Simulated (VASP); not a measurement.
# Neighbours in CoSi₂, shell by shell

CoSi₂, cubic, space group Fm3̄m (No. 225); a = 5.276 Å. This is the relaxed structure, by LDA in VASP.

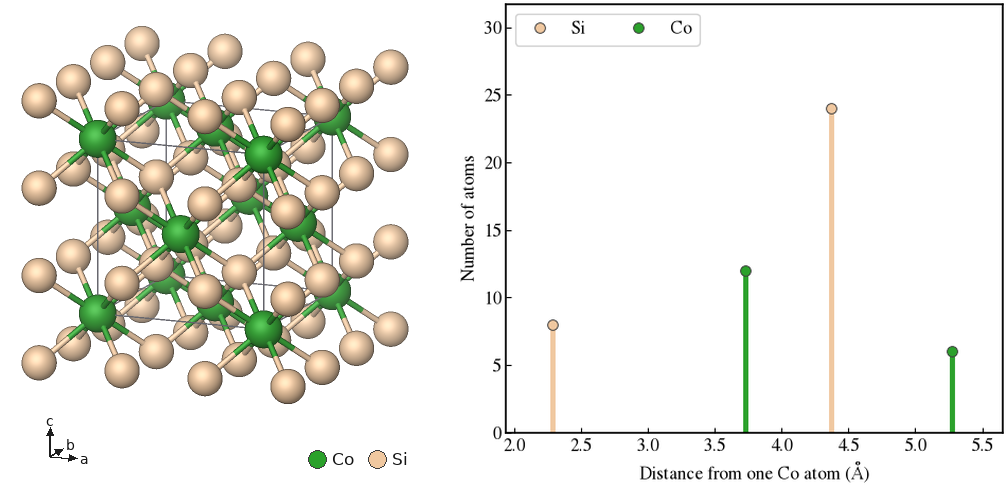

Counting outward from one Co, the atoms come in shells: 8 Si at 2.28 Å, 12 Co at 3.73 Å, 24 Si at 4.37 Å and 6 Co at 5.28 Å. These are the distances at which a pair distribution function of the crystal peaks. The nearest other Co atoms lie 3.73 Å away, 1.63 times as far as the first shell.

| distance (Å) | element | atoms |
| --- | --- | --- |
| 2.284 | Si | 8 |
| 3.730 | Co | 12 |
| 4.374 | Si | 24 |
| 5.276 | Co | 6 |

Run time: 38 s on 4 MPI ranks of Intel Xeon 6975P-C (Granite Rapids), shared host (VASP, cell relaxation, LDA, spin-polarised, CoSi2, 3 atoms, k-mesh 12×12×12, cutoff 450 eV).
